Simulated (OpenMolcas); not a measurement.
# Geometry relaxation, with input and output: InCl (part 1 of 4)

System: InCl.
Method: PBE0/def2-SVP, RKS (OpenMolcas 26.06).

The geometry comes from this level: PBE0-D4/def2-TZVP.

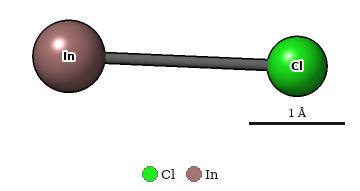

**Figure 1.** The starting structure (ball-and-stick view, seen at a tilt). Sticks mark near contacts. Bond lengths as drawn: Cl–In 2.41 Å.

**The input**
```
&GATEWAY
  BasLib = $CurrDir
  Coord
  2
  angstrom
  Cl       0.000000       0.000000      -0.013930
  In       0.000000       0.000000       2.399590
  Basis = def2-SVP
  Group = NoSym
>>> EXPORT MOLCAS_MAXITER=50
>>> Do While

&SEWARD

&SCF
  KSDFT = PBE0
  PrOrbitals = 0

&SLAPAF
>>> EndDo
>>> COPY $Project.Opt.xyz $CurrDir/final.xyz
>>> COPY $Project.slapaf.h5 $CurrDir/final.slapaf.h5

&MCKINLEY
```

Command:
```bash
export MOLCAS_MEM=1860
pymolcas mol.input > mol.log
```

**Log**
```
--- Start Module: gateway ---

                                              &GATEWAY

                       available to each process: 1.9 GB of memory, 1 thread

 Basis Set     1 Label: CL.DEF2-SVP
 Basis set is read from library:.
 basistype.tbl is not found

 Basis Set     2 Label: IN.DEF2-SVP
 Basis set is read from library:.
 basistype.tbl is not found

++    Symmetry information:
      ---------------------

                    Character Table for C1

                             E
                    a        1  x, y, xy, Rz, z, xz, Ry, yz, Rx, I
--

++    Basis set information:
      ----------------------

      Basis set label: CL.DEF2-SVP.........

      Electronic valence basis set:
      ------------------
      Associated Effective Charge  17.000000 au
      Associated Actual Charge     17.000000 au
      Nuclear Model: Point charge

      Shell  nPrim  nBasis  Cartesian Spherical Contaminant
         s      10       4        X
         p       7       3        X
         d       1       1                 X

      Basis set label: IN.DEF2-SVP....ECP.....

      Electronic valence basis set:
      ------------------
      Associated Effective Charge  21.000000 au
      Associated Actual Charge     49.000000 au
      Nuclear Model: Point charge

      Shell  nPrim  nBasis  Cartesian Spherical Contaminant
         s      10       4        X
         p       7       4        X
         d       6       2                 X

      Pseudo Potential specification:
      =======================================

      Number of Core Electrons:  28

      Potential  nTerms
           H       2
         s-H       4
         p-H       6
         d-H       6

      Effective Core Potential specification:
      =======================================
--

++    Molecular structure info:
      -------------------------

                    ************************************************
                    **** Cartesian Coordinates / bohr, angstrom ****
                    ************************************************

     Center  Label                x              y              z                     x              y              z
        1      CL1              0.000000       0.000000      -0.026324              0.000000       0.000000      -0.013930
        2      IN2              0.000000       0.000000       4.534568              0.000000       0.000000       2.399590
--

            Nuclear Potential Energy             78.27416560 au

--- Stop Module: gateway /rc=_RC_ALL_IS_WELL_ ---

>>> EXPORT MOLCAS_MAXITER = 50

--- Start Module: seward ---

                                              &SEWARD

                       available to each process: 1.9 GB of memory, 1 thread

               SEWARD will generate:
                  Multipole Moment integrals up to order  2
                  Kinetic Energy integrals
                  Nuclear Attraction integrals (point charge)
                  One-Electron Hamiltonian integrals modified with ECP contributions
                  Velocity integrals
                  Pseudo Potential integrals
                  Orbital angular momentum around (  0.0000   0.0000   3.4704 )
                  Velocity quadrupole around (  0.0000   0.0000   3.4704 )
                  Two-Electron Repulsion integrals

                   Integrals are discarded if absolute value <: 1.00E-14
                   Integral cutoff threshold is set to       <: 1.00E-16

            Nuclear Potential Energy             78.27416560 au

      Basis set specifications :
      Symmetry species         a
      Basis functions           44

--- Stop Module: seward /rc=_RC_ALL_IS_WELL_ ---
--- Module seward spent 1 second ---

--- Start Module: scf ---

                                                &SCF

                       available to each process: 1.9 GB of memory, 1 thread

 ###############################################################################
 ###     Minimized-density-differences option turned off!                    ###
 ###############################################################################
++    Input section:
      --------------

      Header of the integral files:

      Cartesian coordinates in angstrom:
      -----------------------------------------------------
      No.  Label        X            Y            Z
      -----------------------------------------------------
       1   CL1        0.00000000   0.00000000  -0.01393000
       2   IN2        0.00000000   0.00000000   2.39959000
      -----------------------------------------------------
      Nuclear repulsion energy =   78.27416560
--

++    Orbital specifications:
      -----------------------

      Symmetry species               1
                                     a
      Frozen orbitals                0
      Occupied orbitals             19
      Secondary orbitals            25
      Deleted orbitals               0
      Total number of orbitals      44
      Number of basis functions     44
--

      Molecular charge                           0.000

      Numerical integration parameters
      --------------------------------
      Radial quadrature type:                         MHL
      Size of radial grid:                            75
      Lebedev angular grid:                           29
      Angular grid pruned with the crowding factor:  3.00E+00
                                 and fading factor:  6.00E+00
      Screening threshold for integral computation:   1.00E-11
      Radial quadrature accuracy:                     1.00E-25
      Maximum batch size:                             128
      AO values are stored on disk
      The same grid will be used for all iterations.

      DFT functional specifications
      -----------------------------
      Using Libxc version: 6.2.2
      Please cite the following reference:
      S. Lehtola, C. Steigemann, M. J.T. Oliveira, and M. A.L. Marques.,  SoftwareX 7, 1–5 (2018) doi:10.1016/j.softx.2017.11.002

      * PBEH (PBE0)

++    Optimization specifications:
      ----------------------------

      SCF Algorithm: Conventional
      D(i)-D(i-1) density differences are used
      Number of density matrices in core                 5
      Maximum number of NDDO SCF iterations            400
      Maximum number of HF SCF iterations              400
      Threshold for SCF energy change             1.00E-09
      Threshold for density matrix                1.00E-04
      Threshold for Fock matrix                   1.50E-04
      Threshold for linear dependence             1.00E-09
      Threshold at which DIIS is turned on        1.50E-01
      Maximum depth in the DIIS procedure                5
      Maximum depth in the BFGS Hessian update          30
      Threshold at which QNR/C2DIIS is turned on  7.50E-02
      Threshold for Norm(delta) (QNR/C2DIIS)      1.00E-03
      All orbitals punched on: SCFORB
--

      Input vectors read from INPORB
      Orbital file label: *Guess orbitals

++ Convergence information
                                   PBE0       iterations: Energy and convergence statistics

Iter     Tot. PBE0       One-elec.       Two-elec.     Energy      Max Dij or  Max Fij      DNorm      TNorm      AccCon     Time
         Energy          Energy          Energy        Change      Delta Norm                                                in Sec.
   1  -631.506608941 -1138.659772081   428.878997538   0.00E+00    5.73E-01*   1.85E+01*    2.03E+01   1.44E+02   None         0.
   2  -649.923181524 -1162.317347905   434.120000779  -1.84E+01*   3.64E-01*   1.17E-01*    1.51E+01   1.44E+02   EDIIS        0.
   3  -649.936290745 -1161.350189256   433.139732909  -1.31E-02*   4.89E-02*   5.03E-02*    2.76E+00   1.44E+02   EDIIS        0.
   4  -650.113337751 -1160.985033664   432.597530311  -1.77E-01*   2.18E-02*   5.72E-03*    3.55E-01   1.44E+02   c2DIIS       0.
   5  -650.113605494 -1161.685316502   433.297545407  -2.68E-04*   2.65E-02*   4.66E-03*    1.30E-01   1.44E+02   QNRc2DIIS    0.
   6  -650.113496958 -1161.097793967   432.710131407   1.09E-04*   1.53E-02*   5.29E-03*    1.11E-01   1.44E+02   QNRc2DIIS    0.
   7  -650.113880722 -1161.363871617   432.975825293  -3.84E-04*   1.08E-03*   5.72E-04*    6.02E-02   1.44E+02   QNRc2DIIS    0.
   8  -650.113883732 -1161.387905630   432.999856296  -3.01E-06*   1.61E-04    4.08E-05     7.70E-03   1.44E+02   QNRc2DIIS    0.
   9  -650.113883758 -1161.385126326   432.997076966  -2.62E-08*   3.73E-05    1.96E-05     7.77E-04   1.44E+02   QNRc2DIIS    0.
  10  -650.113883761 -1161.385188715   432.997139352  -3.18E-09*   5.98E-06    1.98E-06     1.86E-04   1.44E+02   QNRc2DIIS    0.
  11  -650.113883761 -1161.385216527   432.997167163  -4.98E-11    1.06E-06    2.53E-07     2.66E-05   1.44E+02   QNRc2DIIS    0.

       Convergence after  11 Iterations
--

 *****************************************************************************************************************************
 *                                             SCF/KS-DFT Program, Final results                                             *
 *                                                       Final Results                                                       *
 *****************************************************************************************************************************

::    Total KS-DFT energy                            -650.1138837614
      One-electron energy                           -1161.3852165267
      Two-electron energy                             432.9971671631
      Nuclear repulsion energy                         78.2741656022
      Kinetic energy (interpolated)                   532.2922589026
      Virial theorem                                    1.2213476204
      Total spin, S(S+1)                                0.0000000000
      Total spin, S                                     0.0000000000
      Max non-diagonal density matrix element           0.0000015783
      Max non-diagonal Fock matrix element              0.0000000292

      No orbitals printed

++    Molecular charges:
      ------------------

      Mulliken charges per centre
      ---------------------------

                CL1     IN2
      Total   17.3828 20.6172

      N-E     -0.3828  0.3828

      Total electronic charge=   38.000000

      Total            charge=   -0.000000
--

++    Molecular properties:
      ---------------------

      Charge (e):
                      =   -0.0000
      Dipole Moment (debye):
      Origin of the operator (angstrom)=    0.0000    0.0000    1.8365
                   X=  1.6350E-16               Y=  2.2116E-15               Z=  3.0817E+00           Total=  3.0817E+00
      Quadrupole Moment (debye*angstrom):
      Origin of the operator (angstrom)=    0.0000    0.0000    1.8365
                  XX= -3.3448E+01              XY= -8.9692E-15              XZ=  2.3389E-15              YY= -3.3448E+01
                  YZ=  5.0231E-15              ZZ= -4.1674E+01
      In traceless form (debye*angstrom)
                  XX=  4.1130E+00              XY= -1.3454E-14              XZ=  3.5084E-15              YY=  4.1130E+00
                  YZ=  7.5347E-15              ZZ= -8.2260E+00
--

--- Stop Module: scf /rc=_RC_ALL_IS_WELL_ ---
--- Module scf spent 2 seconds ---

--- Start Module: slapaf ---

                                              &SLAPAF

                       available to each process: 1.9 GB of memory, 1 thread

--- Stop Module: slapaf /rc=_RC_INVOKED_OTHER_MODULE_ ---

--- Start Module: alaska ---

                                              &ALASKA

                       available to each process: 1.9 GB of memory, 1 thread

                     Threshold for contributions to the gradient: 1.000E-07

                    ********************************************
                    * Symmetry Adapted Cartesian Displacements *
                    ********************************************

           Irreducible representation : a
           Basis function(s) of irrep: x, y, xy, Rz, z, xz, Ry, yz, Rx, I

 Basis Label        Type   Center Phase
   1   CL1          x         1     1
   2   CL1          y         1     1
   3   CL1          z         1     1
   4   IN2          x         2     1
   5   IN2          y         2     1
   6   IN2          z         2     1

                     No automatic utilization of translational and rotational invariance of the energy is employed.

 Rotational correction to the DFT gradient is turned off due to close-to-degeneracy problems!

 DFT contribution computed for a moving grid.

 Conventional ERI gradients!

 **************************************************
 *              Molecular gradients               *
 **************************************************

  Irreducible representation: a
 ------------------------------------------------------------------------------------------
                              X                       Y                       Z
 ------------------------------------------------------------------------------------------
  CL1              -1.98464290386720E-17    2.54999150766366E-16    3.60357429410740E-03
  IN2               1.98752877158819E-17   -2.54355438813677E-16   -3.60357429410740E-03
 ------------------------------------------------------------------------------------------

--- Stop Module: alaska /rc=_RC_ALL_IS_WELL_ ---
--- Module alaska spent 1 second ---

--- Start Module: slapaf ---

                                              &SLAPAF

                       available to each process: 1.9 GB of memory, 1 thread

++       Slapaf input parameters:
         ------------------------

 Maximum number of iterations:                50
 Convergence test a la Schlegel.
 Convergence criterion on gradient/para.<=: 3.0E-04
 Convergence criterion on step/parameter<=: 3.0E-04
 Convergence criterion on energy change <=: 0.0E+00
 Parameters for step-restricted optimization
 Maximum step length (initial seed):       3.00E-01

 -RFO activated with parameters:
   Maximum number of data points used in RFO:      5
 Line search is performed

 -Optimization for minimum.
  Optimization method: RS-RFO.

 -Initial Hessian guessed by Hessian Model Function (HMF).
  HMF augmented with weak interactions.

 -Hessian update method: Broyden-Fletcher-Goldfarb-Shanno
  Maximum number of points in Hessian update:  5

 -Relaxation will be done on non-redundant internal coordinates, based on
  force constant weighted redundant internal coordinates.

--

 ******************************************
 * Statistics of the internal coordinates *
 ******************************************
 Translations and Rotations:         0
 Bonds                     :         1
 Angles                    :         0
 Torsions                  :         0
 Out-of-plane angles       :         0
```

The OpenMolcas run behind this (2 atoms in its input) took 23 s (wall time) on one thread of Intel Xeon Platinum 8259CL (Skylake/Cascade Lake). The host was shared with other jobs, which can slow a run.
